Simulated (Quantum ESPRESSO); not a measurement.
**ZnSe (Stilleite): phonons by level of theory**

Aim: how far do the phonons of ZnSe (Stilleite) hang on the functional and the potentials?

Main program and level: Quantum ESPRESSO 7.5; DFT LDA, scalar-relativistic, plane waves, JTH PAW pseudopotentials.

**Measured values to reproduce.**

For ZnSe, zincblende (pure ZnSe, earlier work), “Phonon-based partition of (ZnSe-like) semiconductor mixed crystals on approach to their pressure-induced structural transition” (2020, arxiv:2008.07187) quotes earlier work: Raman mode (TO) about 207 cm⁻¹ [Literature Raman frequency quoted as a normalising parameter in the cross-section model].

## 1. The starting structure

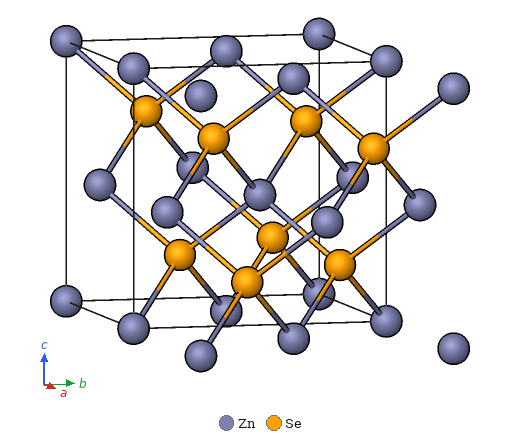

Start, viewed slightly off an axis; zinc blue, selenium orange. 2×1×1 cells are drawn. This picture shows the conventional cell, with its axes. Bonds to atoms that aren't drawn are left out. Some periodic images of atoms are drawn too.

As a file:

```cif
data_structure
_symmetry_space_group_name_H-M 'F-43m'
_symmetry_Int_Tables_number 216
_cell_length_a 5.6676
_cell_length_b 5.6676
_cell_length_c 5.6676
_cell_angle_alpha 90.000
_cell_angle_beta 90.000
_cell_angle_gamma 90.000
_cell_volume 182.05
loop_
_atom_site_label
_atom_site_type_symbol
_atom_site_symmetry_multiplicity
_atom_site_Wyckoff_symbol
_atom_site_fract_x
_atom_site_fract_y
_atom_site_fract_z
_atom_site_occupancy
Zn1 Zn 4 a 0.00000 0.00000 0.00000 1
Se1 Se 4 d 0.25000 0.25000 0.75000 1
```

## 2. A probe with smearing

A cheap run with smearing and empty bands tells whether the crystal has a gap, which decides between fixed occupations and smearing later on.

Input file probe.in:

```
 &control
    calculation='scf',
    prefix='x',
    outdir='./tmp',
    pseudo_dir='./pseudo',
    tprnfor=.true.,
    tstress=.true.,
    verbosity='high',
 /
 &system
    ibrav=2,
    celldm(1)=10.71021178,
    nat=2,
    ntyp=2,
    ecutwfc=50.0,
    ecutrho=250.0,
    occupations='smearing',
    smearing='gaussian',
    degauss=0.01,
 /
 &electrons
    conv_thr=1.0d-07,
    mixing_beta=0.7,
    electron_maxstep=100,
 /
ATOMIC_SPECIES
 Zn     65.3800  Zn.upf
 Se     78.9710  Se.upf
ATOMIC_POSITIONS crystal
 Zn     0.000000000   0.000000000   0.000000000
 Se     0.250000000   0.250000000   0.250000000
K_POINTS automatic
 6 6 6 0 0 0
```

The run is started by

```sh
OMP_NUM_THREADS=1 mpirun -n 4 pw.x -nk 4 -in probe.in > probe.out
```

Log:

```text
[banners, grids, parts of the stress and lines that vanish by symmetry left out]
Program PWSCF v.7.5
     file Zn.upf: wavefunction(s)  0S 0P 0P 3D 0D renormalized
     file Se.upf: wavefunction(s)  0S 4P 0P renormalized
[...]
kinetic-energy cutoff     =      50.0000  Ry
     charge density cutoff     =     250.0000  Ry
     scf convergence threshold =      1.0E-07
[...]
Exchange-correlation= SLA PW NOGX NOGC
                           (   1   4   0   0   0   0   0)
[...]
24 Sym. Ops. (no inversion) found
[...]
(     0          1          0      )
                  (     0          0          1      )
[...]
(  0.0000000  1.0000000  0.0000000 )
                  (  0.0000000  0.0000000  1.0000000 )
[...]
(     1          0         -1      )
                  (     0          0         -1      )
[...]
(  0.0000000  1.0000000  0.0000000 )
[...]
(    -1          0          1      )
                  (    -1          0          0      )
[...]
(  0.0000000  0.0000000  1.0000000 )
                  (  0.0000000 -1.0000000  0.0000000 )
[...]
number of k points=    16  Gaussian smearing, width (Ry)=  0.0100
[...]
End of self-consistent calculation
[...]
the Fermi energy is     6.2770 ev
!    total energy              =    -421.49787753 Ry
[...]
convergence has been achieved in   7 iterations
[...]
atom    1 type  1   force =     0.00000000    0.00000000    0.00000000
     atom    2 type  2   force =     0.00000000    0.00000000    0.00000000
[...]
Total force =     0.000000     Total SCF correction =     0.000000
[...]
total   stress  (Ry/bohr**3)                   (kbar)     P=      -24.33
[...]
XML data file, charge density, pseudopotentials, collected wavefunctions

   JOB DONE.
```

Run time: 3.8 s. Hardware: 4 MPI ranks of Intel Xeon at 2.60GHz (Ice Lake), shared host.

Read from the output:

- volume per atom: 22.76 Å³
- pressure: -2.433 GPa
- gap on the k-mesh: 1.032 eV

A gap of 1.0 eV opens on this mesh, so the crystal is taken as an insulator; the start stands at -2.4 GPa.

## 3. Relaxation

The relaxation runs at a cutoff a fifth above that of the response, since stress converges more slowly with the basis than frequencies do. Forces and stress are brought to rest with tight thresholds.

Input file relax.in:

```
 &control
    calculation='vc-relax',
    prefix='x',
    outdir='./tmp',
    pseudo_dir='./pseudo',
    tprnfor=.true.,
    tstress=.true.,
    forc_conv_thr=2.0d-05,
    etot_conv_thr=1.0d-07,
    nstep=40,
 /
 &system
    ibrav=2,
    celldm(1)=10.71021178,
    nat=2,
    ntyp=2,
    ecutwfc=60,
    ecutrho=300.0,
    occupations='fixed',
    nbnd=11,
 /
 &electrons
    conv_thr=1.0d-11,
    mixing_beta=0.7,
    electron_maxstep=100,
 /
 &ions
 /
 &cell
    press_conv_thr=0.2,
 /
ATOMIC_SPECIES
 Zn     65.3800  Zn.upf
 Se     78.9710  Se.upf
ATOMIC_POSITIONS crystal
 Zn     0.000000000   0.000000000   0.000000000
 Se     0.250000000   0.250000000   0.250000000
K_POINTS automatic
 8 8 8 0 0 0
```

The run is started by

```sh
OMP_NUM_THREADS=1 mpirun -n 4 pw.x -nk 4 -in relax.in > relax.out
```

Log:

```text
[banners, grids, parts of the stress and lines that vanish by symmetry left out]
[banner, memory and clock lines left out]
Program PWSCF v.7.5

[...]
kinetic-energy cutoff     =      60.0000  Ry
     charge density cutoff     =     300.0000  Ry
     scf convergence threshold =      1.0E-11
[...]
energy convergence thresh.=      1.0E-07
     force convergence thresh. =      2.0E-05
     press convergence thresh. =      2.0E-01
     Exchange-correlation= SLA PW NOGX NOGC
                           (   1   4   0   0   0   0   0)
[...]
24 Sym. Ops. (no inversion) found
[...]
number of k points=    29
[...]
End of self-consistent calculation
[...]
highest occupied, lowest unoccupied level (ev):     5.7480    6.7825
!    total energy              =    -421.49846596 Ry
[...]
convergence has been achieved in  11 iterations
[...]
atom    1 type  1   force =     0.00000000    0.00000000   -0.00000000
     atom    2 type  2   force =     0.00000000   -0.00000000    0.00000000
     Total force =     0.000000     Total SCF correction =     0.000000
[...]
total   stress  (Ry/bohr**3)                   (kbar)     P=      -34.56
[...]
number of bfgs steps    =   0
[...]
CELL_PARAMETERS (alat= 10.71021178)
[...]
ATOMIC_POSITIONS (crystal)
Zn              -0.0000000000        0.0000000000        0.0000000000
Se               0.2500000000        0.2500000000        0.2500000000
[...]
New effective cutoffs (rho, wfc):  302.27   60.70
[...]
End of self-consistent calculation
[...]
highest occupied, lowest unoccupied level (ev):     5.9798    7.0856
!    total energy              =    -421.49954634 Ry
[...]
convergence has been achieved in  25 iterations
[...]
atom    1 type  1   force =    -0.00000000   -0.00000000    0.00000000
     atom    2 type  2   force =    -0.00000000   -0.00000000    0.00000000
     Total force =     0.000000     Total SCF correction =     0.000000
[...]
total   stress  (Ry/bohr**3)                   (kbar)     P=      -24.42
[...]
number of bfgs steps    =   1
[...]
CELL_PARAMETERS (alat= 10.71021178)
[...]
ATOMIC_POSITIONS (crystal)
Zn               0.0000000000       -0.0000000000       -0.0000000000
Se               0.2500000000        0.2500000000        0.2500000000
[...]
New effective cutoffs (rho, wfc):  307.70   61.79
[...]
End of self-consistent calculation
[...]
highest occupied, lowest unoccupied level (ev):     6.3393    7.5547
!    total energy              =    -421.50040273 Ry
[...]
convergence has been achieved in  28 iterations
[...]
atom    1 type  1   force =     0.00000000    0.00000000    0.00000000
     atom    2 type  2   force =     0.00000000    0.00000000    0.00000000
     Total force =     0.000000     Total SCF correction =     0.000000
[...]
total   stress  (Ry/bohr**3)                   (kbar)     P=       -6.96
[...]
number of bfgs steps    =   2
[...]
CELL_PARAMETERS (alat= 10.71021178)
[...]
ATOMIC_POSITIONS (crystal)
[...]
New effective cutoffs (rho, wfc):  309.86   62.23
[...]
End of self-consistent calculation
[...]
highest occupied, lowest unoccupied level (ev):     6.4830    7.7420
!    total energy              =    -421.50047094 Ry
[...]
convergence has been achieved in  28 iterations
[...]
atom    1 type  1   force =     0.00000000    0.00000000   -0.00000000
     atom    2 type  2   force =     0.00000000    0.00000000    0.00000000
     Total force =     0.000000     Total SCF correction =     0.000000
[...]
total   stress  (Ry/bohr**3)                   (kbar)     P=        0.45
[...]
number of bfgs steps    =   3
[...]
CELL_PARAMETERS (alat= 10.71021178)
[...]
ATOMIC_POSITIONS (crystal)
[...]
New effective cutoffs (rho, wfc):  309.72   62.20
[...]
End of self-consistent calculation
[...]
highest occupied, lowest unoccupied level (ev):     6.4742    7.7307
!    total energy              =    -421.50047122 Ry
[...]
convergence has been achieved in  27 iterations
[...]
atom    1 type  1   force =    -0.00000000   -0.00000000   -0.00000000
     atom    2 type  2   force =    -0.00000000   -0.00000000   -0.00000000
     Total force =     0.000000     Total SCF correction =     0.000000
[...]
total   stress  (Ry/bohr**3)                   (kbar)     P=       -0.02
[...]
number of bfgs steps    =   4
[...]
small trust_radius: resetting bfgs history
[...]
CELL_PARAMETERS (alat= 10.71021178)
[...]
ATOMIC_POSITIONS (crystal)
[...]
New effective cutoffs (rho, wfc):  309.73   62.20
[...]
End of self-consistent calculation
[...]
highest occupied, lowest unoccupied level (ev):     6.4743    7.7308
!    total energy              =    -421.50047122 Ry
[...]
convergence has been achieved in  17 iterations
[...]
atom    1 type  1   force =     0.00000000   -0.00000000    0.00000000
     atom    2 type  2   force =     0.00000000    0.00000000    0.00000000
     Total force =     0.000000     Total SCF correction =     0.000000
[...]
total   stress  (Ry/bohr**3)                   (kbar)     P=        0.00
[...]
bfgs converged in   6 scf cycles and   5 bfgs steps
[...]
End of BFGS Geometry Optimization
     Final enthalpy           =    -421.5004712215 Ry
     File ./tmp/x.bfgs deleted, as requested
[...]
CELL_PARAMETERS (alat= 10.71021178)
[...]
ATOMIC_POSITIONS (crystal)
Zn              -0.0000000000       -0.0000000000        0.0000000000
Se               0.2500000000        0.2500000000        0.2500000000
[...]
Final scf calculation at the relaxed structure.
[...]
kinetic-energy cutoff     =      60.0000  Ry
     charge density cutoff     =     300.0000  Ry
     scf convergence threshold =      1.0E-13
[...]
press convergence thresh. =      2.0E-01
     Exchange-correlation= SLA PW NOGX NOGC
                           (   1   4   0   0   0   0   0)
[...]
24 Sym. Ops. (no inversion) found
[...]
number of k points=    29
[...]
c_bands:  1 eigenvalues not converged
     c_bands:  1 eigenvalues not converged
     c_bands:  1 eigenvalues not converged
     c_bands:  1 eigenvalues not converged
     c_bands:  1 eigenvalues not converged
[...]
End of self-consistent calculation
[...]
highest occupied, lowest unoccupied level (ev):     6.4744    7.7308
!    total energy              =    -421.50042199 Ry
[...]
convergence has been achieved in  15 iterations
[...]
atom    1 type  1   force =     0.00000000    0.00000000    0.00000000
     atom    2 type  2   force =    -0.00000000   -0.00000000    0.00000000
     Total force =     0.000000     Total SCF correction =     0.000000
[...]
total   stress  (Ry/bohr**3)                   (kbar)     P=       -0.05
[...]
XML data file, charge density, pseudopotentials, collected wavefunctions
```

Elapsed: 64 s, on 4 MPI ranks; 4.3 min of CPU time.

The steps of the relaxation:

| step | energy less that of the first step (eV) | largest force (eV/Å) | pressure (GPa) | volume (Å³) |
| --- | --- | --- | --- | --- |
| 1 | 0.0000 | 0.0000 | -3.46 | 45.51 |
| 2 | -0.0147 | 0.0000 | -2.44 | 44.72 |
| 3 | -0.0264 | 0.0000 | -0.70 | 43.54 |
| 4 | -0.0273 | 0.0000 | 0.04 | 43.08 |
| 5 | -0.0273 | 0.0000 | 0.00 | 43.11 |
| 6 | -0.0273 | 0.0000 | 0.00 | 43.11 |
| 7 | -0.0266 | 0.0000 | -0.01 | 43.11 |

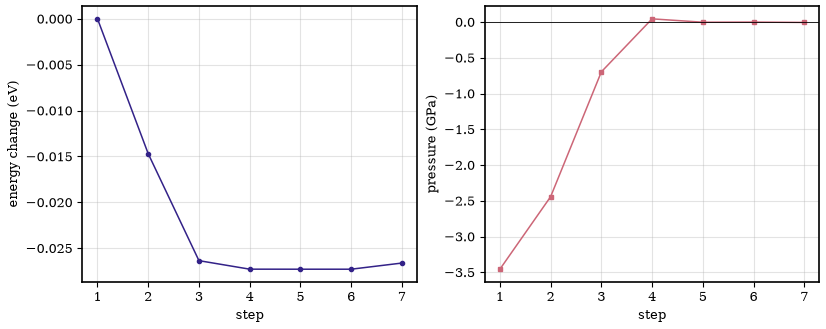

Energy and pressure along the relaxation.

| conventional cell, symmetrised | before | after | change |
| --- | --- | --- | --- |
| a (Å) | 5.668 | 5.566 | -1.8 % |
| b (Å) | 5.668 | 5.566 | -1.8 % |
| c (Å) | 5.668 | 5.566 | -1.8 % |
| volume (Å³/atom) | 22.76 | 21.56 | -5.3 % |

The relaxed structure:

```
Zn Se
1.0
    -2.78305    0.00000    2.78305
     0.00000    2.78305    2.78305
    -2.78305    2.78305    0.00000
Zn Se
1 1
Cartesian
  0.0000 0.0000 0.0000
  -1.3915 1.3915 1.3915
```

The last row of the table of steps is pw.x's closing run on a basis chosen anew for the final cell, so its energy can jump.

Numbers from this step:

```yaml
volume_per_atom: 21.56 Å³
pressure: -0.005 GPa
gap_on_the_k_mesh: 1.256 eV
```

The volume changes by -5.3 % from the cell with which this run began.

## 4. Self-consistent run for the response

The response is built on this ground state, so it is converged far tighter than an energy would need. With a gap, occupations are fixed, which also allows the response to an electric field.

Input file scf.in:

```
 &control
    calculation='scf',
    prefix='x',
    outdir='./tmp',
    pseudo_dir='./pseudo',
    tprnfor=.true.,
    tstress=.true.,
 /
 &system
    ibrav=2,
    celldm(1)=10.51842125,
    nat=2,
    ntyp=2,
    ecutwfc=50.0,
    ecutrho=250.0,
    occupations='fixed',
    nbnd=11,
 /
 &electrons
    conv_thr=1.0d-12,
    mixing_beta=0.7,
    electron_maxstep=100,
 /
ATOMIC_SPECIES
 Zn     65.3800  Zn.upf
 Se     78.9710  Se.upf
ATOMIC_POSITIONS crystal
 Zn     0.000000000   0.000000000   0.000000000
 Se     0.250000000   0.250000000   0.250000000
K_POINTS automatic
 8 8 8 0 0 0
```

The run is started by

```sh
OMP_NUM_THREADS=1 mpirun -n 4 pw.x -nk 4 -in scf.in > scf.out
```

Log:

```text
[banners, grids, parts of the stress and lines that vanish by symmetry left out]
[banner, memory and clock lines left out]
Program PWSCF v.7.5

[...]
kinetic-energy cutoff     =      50.0000  Ry
     charge density cutoff     =     250.0000  Ry
     scf convergence threshold =      1.0E-12
[...]
Exchange-correlation= SLA PW NOGX NOGC
                           (   1   4   0   0   0   0   0)
[...]
24 Sym. Ops. (no inversion) found
[...]
number of k points=    29
[...]
End of self-consistent calculation
[...]
highest occupied, lowest unoccupied level (ev):     6.4743    7.7308
!    total energy              =    -421.50028895 Ry
[...]
convergence has been achieved in  12 iterations
[...]
atom    1 type  1   force =     0.00000000    0.00000000    0.00000000
     atom    2 type  2   force =    -0.00000000    0.00000000   -0.00000000
     Total force =     0.000000     Total SCF correction =     0.000000
[...]
total   stress  (Ry/bohr**3)                   (kbar)     P=        0.36
[...]
XML data file, charge density, pseudopotentials, collected wavefunctions
```

The job ended after 6 s (4 MPI ranks).

Numbers from this step:

```yaml
pressure: 0.036 GPa
```

The cell stands at 0.036 GPa, close enough for phonons.

(Continued in part 2 of 5.)

[Host names and launcher messages were left out of these logs when they were recorded.]

[Logs are printed without paths, hosts, clocks, repeated set-up lines and the standing remarks that a program may print on its own settings, such as how far it seeks lower states.]

[Hosts, paths, dates, database ids (printed as entryN), source tags and the programs' standing remarks are cut or masked in the printed files.]
